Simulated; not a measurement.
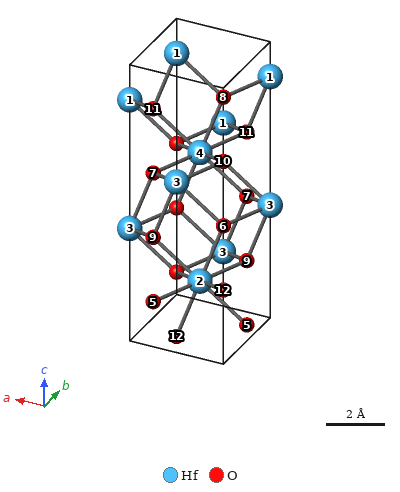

*The input geometry (ball-and-stick view of the cell of the calculation, set on other vectors, seen at an oblique angle; atoms are numbered from 1 in the order of the input).*

**Single-point calculation of HfO2**

- system: HfO2 (12 atoms in the cell)
- method: DFT LDA, scalar-relativistic, plane waves, PAW, no spin polarisation

The structure derives from an entry of the Crystallography Open Database. It belongs to a series of runs on one base structure; here: the crystal opened by +0.75 A across the cut. Figures and captions count atoms from 1; the log counts them from 0 in places.

## Input file
```yaml
crystal:
  lattice:
    - [-2.5575, -2.5575, 0.0]
    - [2.5575, -2.5575, 0.0]
    - [0.0, 0.0, 10.98]
  atoms:
    - { symbol: Hf, position: [0.0, 0.0, 0.8734631148] }
    - { symbol: Hf, position: [0.5, 0.5, 0.174692623] }
    - { symbol: Hf, position: [0.0, 0.0, 0.4076161202] }
    - { symbol: Hf, position: [0.5, 0.5, 0.6405396175] }
    - { symbol: O, position: [0.5, 0.0, 0.0582308743] }
    - { symbol: O, position: [0.0, 0.5, 0.2911543716] }
    - { symbol: O, position: [0.5, 0.0, 0.5240778689] }
    - { symbol: O, position: [0.0, 0.5, 0.7570013661] }
    - { symbol: O, position: [0.5, 0.0, 0.2911543716] }
    - { symbol: O, position: [0.0, 0.5, 0.5240778689] }
    - { symbol: O, position: [0.5, 0.0, 0.7570013661] }
    - { symbol: O, position: [0.0, 0.5, 0.0582308743] }
basis:
  ecutwfc: 420
kpoints:
  mp_grid: { grid: [6, 6, 3] }
hamiltonian:
  xc: lda
scf:
  occupations: { method: gaussian, width: 0.05 }
output:
  forces: true
  stress: true
  eigenvalues: true
  write_density: true
  write_potential: true
  elf: true
  volumetric_format: npy
```

Launched with:
```bash
dft run input.yaml --threads 2 --pin off --max-ram 5120MiB --backend cpu --events-out ev --progress --plain --runs-dir out
```

## Log
```
Engine: dft, aarch64-unknown-linux-gnu
Pseudopotentials: kind: paw
Pseudopotential: Hf, paw, valence charge 26, recommended cutoff 420 eV (normal), Hf.paw
Pseudopotential: O, paw, valence charge 6, recommended cutoff 420 eV (normal), O.paw
Functional definition: SPW92
  exchange = slater_x
  correlation = pw_c
Crystal: 12 atoms, lattice volume = 143.636 Å³
Basis set: ecut = 420 eV, 2797 PW (Γ)
Bands: 92, of which v1, the nominal top of the filled ones, is band 76 counted from 1 (75 counted from 0)
Symmetry: 8 space group operations
Space group: P4mm (ITA 99), of the structure as read, at distance tolerance 5.2e-5 Å
k-points: 20 of 108 (time reversal used)
Non-local potential: Hf, projectors of the file, l = 0: 3, l = 1: 2, l = 2: 2, l = 3: 3
Non-local potential: O, projectors of the file, l = 0: 2, l = 1: 2, l = 2: 1
PAW form: soft (Blöchl's): semilocal exchange-correlation on the pseudo side does not see the compensation charge
PAW frozen core: Hf, regenerated for the run's functional, and the local potential with it (the file was generated under x = pbe(κ = 0.804, μ = 0.2195149727645171), c = pbe(β = 0.06672455060314922))
PAW frozen core: O, regenerated for the run's functional, and the local potential with it (the file was generated under x = pbe(κ = 0.804, μ = 0.2195149727645171), c = pbe(β = 0.06672455060314922))
PAW one-centre angular grid: Hf, 590 points (default); XC on 64 Gauss nodes
PAW one-centre angular grid: O, 110 points (default); XC on 64 Gauss nodes
Initial density: superposition of atomic densities (neutral atoms: chi_scale 0, normalization atom), corrected by the library's trained network
Initial wavefunctions: pseudopotential atomic-orbital guess
Functional: x = slater, c = lda
SCF iter   1: F=—  HF=-66367.078121 eV  |F-HF|=—  |Δ(HF+E_count)|=         —  Δρ=2.24e-2  dr2=9.66e-1  ethr=1.77e-3  ⟨swp⟩=5.0  Hψ=5733  notcnv=0  defer=60
preconditioner: auto → LDOS  [metal: Δε(μ)=0.045 eV  Ē_g=17.244 eV  σ=0.050 eV  W_gap=0.47  n_scr=56 (ndim 8)  ℏωp=37.2 eV  f_vac=0.074  D(μ)=5.88/eV (n_scr^D=56)  β→1.0]
SCF iter   2: F=—  HF=-66367.247612 eV  |F-HF|=—  |Δ(HF+E_count)|=   1.69e-1  Δρ=3.10e-2  dr2=1.18e0  ethr=6.35e-4  ⟨swp⟩=2.8  Hψ=3506  notcnv=0  defer=172
SCF iter   3: F=—  HF=-66366.980174 eV  |F-HF|=—  |Δ(HF+E_count)|=   2.67e-1  Δρ=1.08e-2  dr2=1.37e-1  ethr=6.35e-4  ⟨swp⟩=2.0  Hψ=2980  notcnv=0  defer=172
SCF iter   4: F=—  HF=-66366.947846 eV  |F-HF|=—  |Δ(HF+E_count)|=   3.23e-2  Δρ=2.27e-3  dr2=1.13e-2  ethr=9.03e-5  ⟨swp⟩=2.0  Hψ=3320  notcnv=0  defer=177
SCF iter   5: F=—  HF=-66366.946423 eV  |F-HF|=—  |Δ(HF+E_count)|=   1.42e-3  Δρ=1.04e-3  dr2=2.33e-3  ethr=7.43e-6  ⟨swp⟩=2.0  Hψ=2934  notcnv=0  defer=177
SCF iter   6: F=—  HF=-66366.946208 eV  |F-HF|=—  |Δ(HF+E_count)|=   2.15e-4  Δρ=4.48e-4  dr2=5.01e-4  ethr=1.54e-6  ⟨swp⟩=2.0  Hψ=2644  notcnv=0  defer=177
SCF iter   7: F=—  HF=-66366.946179 eV  |F-HF|=—  |Δ(HF+E_count)|=   2.89e-5  Δρ=2.15e-4  dr2=6.72e-5  ethr=3.29e-7  ⟨swp⟩=2.0  Hψ=2076  notcnv=0  defer=177
SCF iter   8: F=—  HF=-66366.946166 eV  |F-HF|=—  |Δ(HF+E_count)|=   1.34e-5  Δρ=8.07e-5  dr2=8.67e-6  ethr=4.42e-8  ⟨swp⟩=2.0  Hψ=2916  notcnv=0  defer=177
SCF iter   9: F=—  HF=-66366.946165 eV  |F-HF|=—  |Δ(HF+E_count)|=   8.70e-7  Δρ=4.75e-5  dr2=3.78e-6  ethr=5.70e-9  ⟨swp⟩=2.0  Hψ=2812  notcnv=0  defer=177
SCF iter  10: F=—  HF=-66366.946164 eV  |F-HF|=—  |Δ(HF+E_count)|=   6.55e-7  Δρ=1.74e-5  dr2=2.52e-7  ethr=2.48e-9  ⟨swp⟩=2.0  Hψ=2798  notcnv=0  defer=177
SCF iter  11: F=-66366.946164 eV  HF=-66366.946164 eV  |F-HF|=2.11e-8  |Δ(HF+E_count)|=   2.36e-9  Δρ=6.28e-6  dr2=3.82e-8  ethr=6.58e-11  ⟨swp⟩=13.9  Hψ=13836  notcnv=0
SCF 1 converged in 11 iterations: F = -66366.946164 eV  dr2 = 3.82e-8
  greatest PAW one-centre occupation: 0.999 electrons in one spin orbital (limit 2), on the Hf atom at site 2 (counted from 0), in its partial waves of l = 3
```

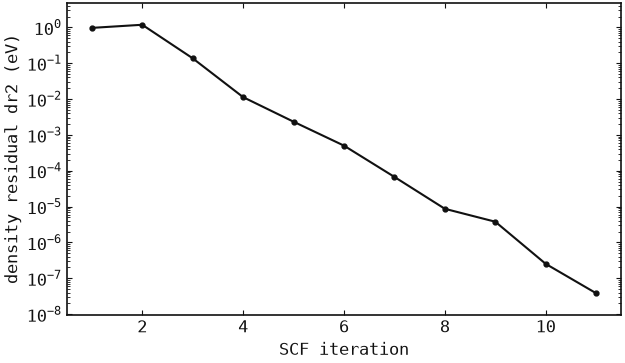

*Convergence of the self-consistent field: density residual dr2 against the SCF iteration.*

The residual falls almost steadily, with no more than small rises.

```
SCF converged after 11 iterations
Free energy (F): -66366.946164 eV
Harris-Foulkes:  -66366.946164 eV  (|F-HF|=2.11e-8)
Internal energy: -66366.941075 eV  (E = F + TS)
E sigma→0 (E₀):  -66366.943620 eV
Entropy (-TS):   -0.005089 eV (-0.424 meV/atom)
Fermi energy:    15.806559 eV
--- Per-component energies (eV) ---
  E_band       = -155.294152
  E_kinetic    = 3051.642470
  E_local      = -25179.244363  (includes V_loc(G=0)·N_el)
  E_nonlocal   = -4531.283531
  E_hartree    = 11456.661971
  E_xc         = -1760.741350
  E_vxc        = -1800.272661  (∫ρ·V_xc dr)
  E_paw        = -27908.852165  (= ΣΔE_a)
  E_vpaw       = 5390.527892  (= ΣTr[D̂ρ^β])
  E_aug_tail   = 0.020053  (compensation charges beyond the density's cutoff)
  E_ewald      = -21505.748503
  E_core_change = 10.604342  (= ΣΔE_core)
  E_smearing   = -0.005089  (= −TS)
  E_closure    = 0.000000  (closes the sum)
  Σ components = -66366.946164   (vs F -66366.946164, Δ=0.00e0)
--- Forces (eV/Å), atoms counted from 1 ---
  atom   1  Hf     0.00000000    -0.00000000     3.55123234
  atom   2  Hf    -0.00000000     0.00000000    -3.17965376
  atom   3  Hf    -0.00000000    -0.00000000    -2.32508498
  atom   4  Hf    -0.00000000     0.00000000    -2.03836522
  atom   5  O     -0.00000000     0.00000000    -1.85802591
  atom   6  O     -0.00000000     0.00000000     0.99557972
  atom   7  O     -0.00000000     0.00000000     1.14187158
  atom   8  O      0.00000000     0.00000000     1.71650267
  atom   9  O      0.00000000    -0.00000000     0.99557972
  atom  10  O     -0.00000000    -0.00000000     1.14187158
  atom  11  O     -0.00000000    -0.00000000     1.71650267
  atom  12  O     -0.00000000    -0.00000000    -1.85802591
  max |Σ_I F_I| component: 1.55e-5 eV/Å
--- Stress (GPa, compression-positive) ---
      -14.255908       0.000000      -0.000000
        0.000000     -14.255908       0.000000
       -0.000000       0.000000     -37.223288
  P = ⅓ Tr σ = -21.9117 GPa (-219.117 kbar)
--- Band table (eV; the first three rows and the last of 20) ---
  k-point 0: bands = ["-48.8896", "-48.3144", "-47.2980", "-46.0941", "-17.4337", "-17.4337", "-17.4141", "-17.0489", "-16.9222", "-16.9222", "-16.0605", "-15.9048", "-15.9048", "-14.8289", "-14.6978", "-14.6978", "-5.3690", "-4.1491", "-3.9410", "-3.0201", "-2.8741", "-1.7958", "-1.3627", "0.0218", "1.0768", "1.0768", "1.1199", "1.1201", "1.1225", "1.1225", "1.1670", "1.7234", "1.7234", "1.7416", "1.7561", "1.7561", "1.7587", "1.8450", "2.7393", "2.7393", "2.7554", "2.7722", "2.7722", "2.7745", "2.8603", "3.9397", "3.9397", "3.9537", "3.9707", "3.9707", "3.9765", "4.0706", "6.9590", "7.6250", "7.6250", "8.1220", "8.7199", "8.7199", "9.0780", "9.8214", "9.8214", "10.1212", "10.3334", "11.2284", "11.2284", "11.5958", "11.8200", "11.8200", "12.4304", "12.4304", "13.0126", "13.5212", "13.5212", "14.1228", "15.3105", "15.3105", "15.9133", "16.5947", "16.5959", "17.3662", "17.6685", "17.8065", "17.9201", "18.1810", "18.9883", "19.3583", "19.3583", "19.5401", "20.6286", "21.0177", "21.2887", "21.2887"]
  k-point 1: bands = ["-48.8896", "-48.3144", "-47.2980", "-46.0941", "-17.4337", "-17.4337", "-17.4141", "-17.0489", "-16.9222", "-16.9222", "-16.0605", "-15.9048", "-15.9048", "-14.8290", "-14.6978", "-14.6978", "-5.3659", "-4.1618", "-3.9409", "-3.0040", "-2.8747", "-1.7950", "-1.3704", "0.0214", "1.0768", "1.0768", "1.1199", "1.1201", "1.1225", "1.1225", "1.1668", "1.7234", "1.7234", "1.7414", "1.7561", "1.7561", "1.7587", "1.8448", "2.7393", "2.7393", "2.7552", "2.7722", "2.7722", "2.7745", "2.8600", "3.9397", "3.9397", "3.9533", "3.9707", "3.9707", "3.9765", "4.0701", "7.0318", "7.6258", "7.6258", "8.1709", "8.7130", "8.7130", "8.7505", "9.8467", "9.8467", "9.9138", "10.8624", "11.1533", "11.1533", "11.8917", "11.8917", "11.9181", "12.4245", "12.4245", "12.5947", "13.5123", "13.5123", "13.8821", "15.3080", "15.3080", "16.0512", "16.5976", "16.6364", "17.3594", "17.6369", "17.9752", "18.0896", "18.1896", "19.0173", "19.3541", "19.3541", "19.5360", "20.0030", "20.8327", "21.2842", "21.2842"]
  k-point 2: bands = ["-48.8888", "-48.3134", "-47.2970", "-46.0931", "-17.4849", "-17.4310", "-17.3943", "-17.0428", "-16.9758", "-16.9196", "-16.0480", "-15.9626", "-15.9020", "-14.8172", "-14.7542", "-14.6952", "-5.2084", "-4.0640", "-3.9558", "-2.9631", "-2.8966", "-1.8630", "-1.2912", "-0.0782", "1.0766", "1.0790", "1.1175", "1.1186", "1.1229", "1.1246", "1.1597", "1.7250", "1.7293", "1.7416", "1.7507", "1.7564", "1.7580", "1.8255", "2.7407", "2.7454", "2.7555", "2.7666", "2.7722", "2.7741", "2.8406", "3.9411", "3.9461", "3.9538", "3.9651", "3.9722", "3.9747", "4.0478", "7.2343", "7.7766", "7.8820", "8.1933", "8.8089", "8.8692", "9.2641", "9.8825", "9.9274", "10.2561", "10.4477", "10.9180", "11.0557", "11.5358", "11.7512", "11.9528", "12.0926", "12.1674", "13.0701", "13.1001", "13.2385", "13.9593", "14.8840", "14.9581", "16.0886", "16.7617", "16.8301", "17.3159", "17.8931", "17.9857", "18.2627", "18.3374", "18.9577", "19.3280", "19.4348", "19.7831", "20.3059", "20.8845", "21.3150", "21.4230"]
  k-point 19: bands = ["-48.8827", "-48.3062", "-47.2898", "-46.0859", "-17.5949", "-17.5949", "-17.3140", "-17.1266", "-17.1266", "-16.9765", "-16.1153", "-16.1153", "-15.9637", "-14.9044", "-14.9044", "-14.7400", "-4.2250", "-4.2250", "-3.2352", "-3.2352", "-2.1746", "-2.1746", "-0.5854", "-0.5854", "1.0837", "1.0837", "1.1077", "1.1137", "1.1216", "1.1319", "1.1319", "1.7380", "1.7381", "1.7404", "1.7421", "1.7421", "1.7640", "1.7640", "2.7524", "2.7536", "2.7567", "2.7584", "2.7584", "2.7797", "2.7797", "3.9506", "3.9554", "3.9563", "3.9567", "3.9567", "3.9807", "3.9807", "6.7106", "6.7629", "8.0264", "8.1620", "9.3881", "9.5210", "9.5210", "9.5356", "10.6886", "10.6886", "11.1134", "11.2453", "11.3214", "11.4021", "11.7627", "11.7627", "12.1258", "12.7344", "12.8230", "12.8230", "13.2662", "13.7821", "15.1833", "15.6394", "16.1704", "16.6967", "17.4332", "17.7468", "18.1739", "18.2242", "18.2242", "18.5042", "19.3148", "19.3620", "19.5515", "19.5515", "19.8783", "20.6772", "20.6975", "20.6975"]
```

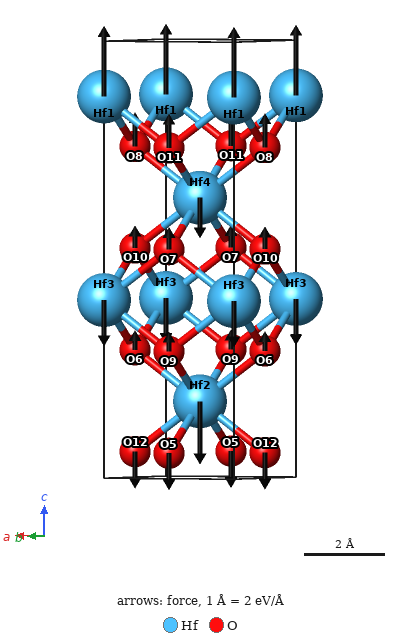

*Forces on the atoms as black arrows (ball-and-stick view of the cell of the calculation, seen at an oblique angle; atoms are numbered from 1 in the order of the input).*

The largest act on Hf1 (3.55 eV/Å); Hf2 (3.18 eV/Å); Hf3 (2.33 eV/Å); Hf4 (2.04 eV/Å), among others. The geometry is not a stationary point of this energy.

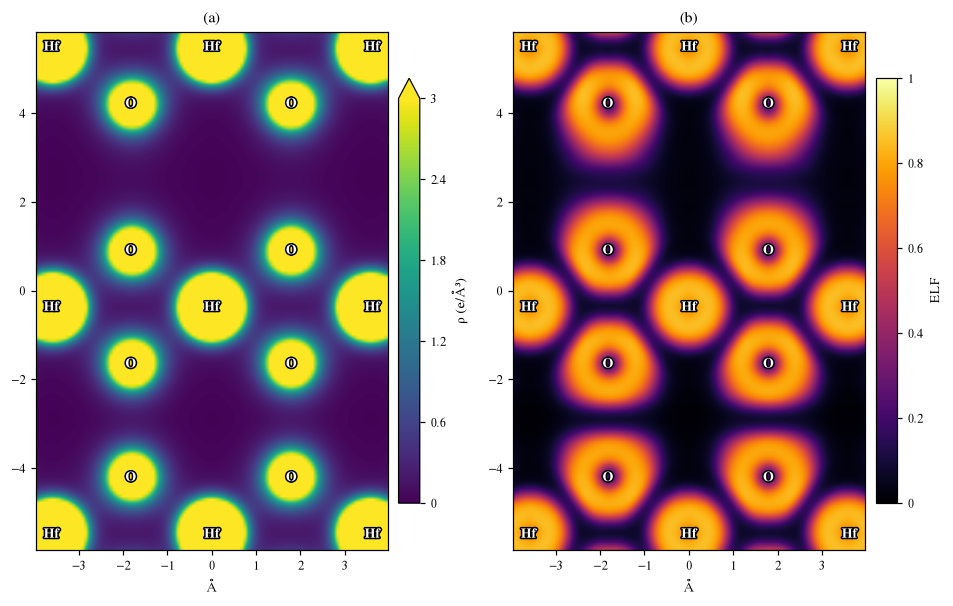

*(a) valence charge density (pseudo); (b) ELF on the (010) plane of the conventional cell.*

Hf–O (2.21 Å): the density is about 0.55 e/Å³ at the midpoint; the ELF peaks at about 0.85 in the valence shell of O, 0.6 Å from its nucleus, and drops to about 0.15 between the two atoms. Away from the nuclei the density in this plane falls to 0.02 e/Å³ at its lowest. The strong features right at Hf lie inside the PAW spheres (semicore, d or f shells) and say nothing about bonding. In a PAW calculation such maps are meaningful between the atoms, not at the nuclei.

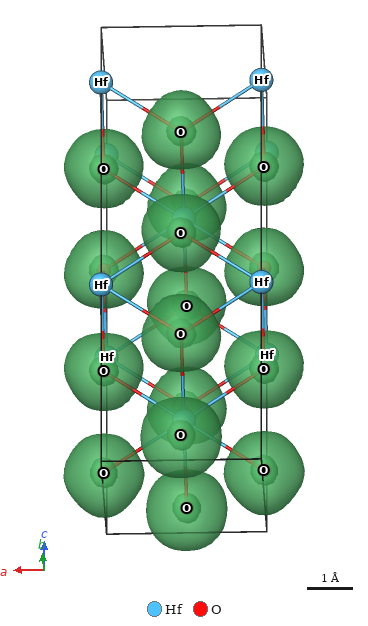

*Isosurface of the ELF at 0.65 (green), seen at an oblique angle. Only the valence region is drawn (cores and ρ < 0.01 e/Å³ removed). Sticks mark near contacts. The outline is the cell set on symmetry axes.*

Values along the shortest contacts: Hf–O (2.21 Å): the ELF peaks at about 0.85 in the valence shell of O, 0.6 Å from its nucleus, and drops to about 0.15 between the two atoms.

## Summary

```tsv
quantity	value
outcome	converged
space group (tolerance 0.01 Å)	P4mm (99)
electrons treated	152
free energy	−66366.9462 eV
Fermi energy	15.807 eV
gap on the k-point mesh	0.04 eV
pressure	−21.91 GPa
largest force (length of the vector)	3.551 eV/Å
hardware	2 threads of Arm Neoverse V1, 24 GiB of memory available, shared host
wall time	25 s (CPU time 50 s)
peak memory	0.52 GiB
```

## Remarks

Spin–orbit coupling is left out, which matters for Hf.
